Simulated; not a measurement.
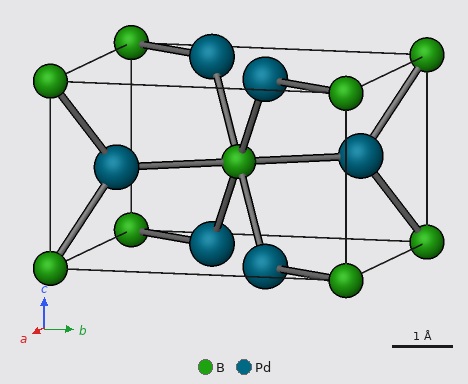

The crystal in a ball-and-stick representation, seen slightly off an axis. The wireframe shows the conventional unit cell. Cell: a = 4.77 Å, b = 5.14 Å, c = 3.16 Å, α = 90.00°, β = 90.00°, γ = 90.00°.

The model was built from a structure as deposited in the Crystallography Open Database. Earlier steps of the study, as a rule a relaxation of our own, may have changed the cell and positions, so they can lie some per cent off the listed ones. An electronic-structure calculation with the program was run on it.

Give a description of the structure.

Answer. Its composition is BPd2. The symmetry is that of Pnnm (No. 58), on a primitive orthorhombic lattice. Atoms per cell: 6 (2 B, 4 Pd). Around each B lie six Pd in an octahedral arrangement at about 2.1 Å. The neighbours of Pd are three B at about 2.1 Å. Not all metal-metal contacts are counted. The bonds build a three-dimensional framework.

Computational set-up: unnamed code, DFT PBEsol, scalar-relativistic, plane waves, PAW, plane waves up to 420 eV, 8×8×12 k-mesh, Gaussian smearing of 0.1 eV, no spin polarisation.

Predict the gap.

Answer. A metal: bands cross the Fermi level.

How are the electrons shared out in a Bader analysis?

Answer. B +0.22 e; Pd -0.11 e.

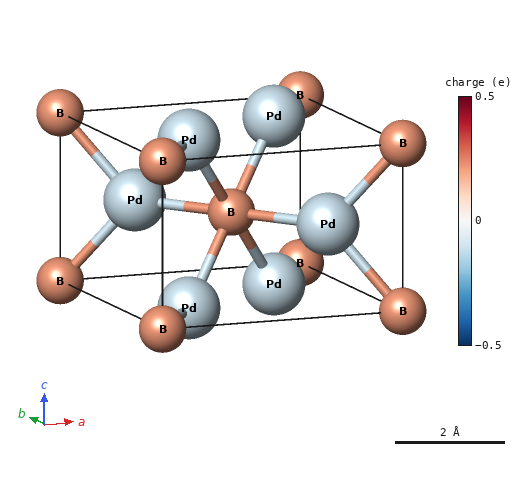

The atoms coloured by those charges. The run's cell of 6 atoms is drawn.

Is the structure relaxed at this level of theory?

Answer. No. The largest force is 0.06 eV/Å, on Pd. The pressure is -7.3 GPa, so the cell would contract.

Cost: the PBEsol single point behind this (6 atoms in its input) took 4.1 min (wall time) on one thread of Arm Neoverse N1, with a peak memory of 0.93 GiB. Launch command: `dft run input.yaml --threads 1 --pin off --max-ram 2560MiB --backend cpu --events-out ev --progress --plain --runs-dir out`. The host was shared with other jobs. The program was a development build.
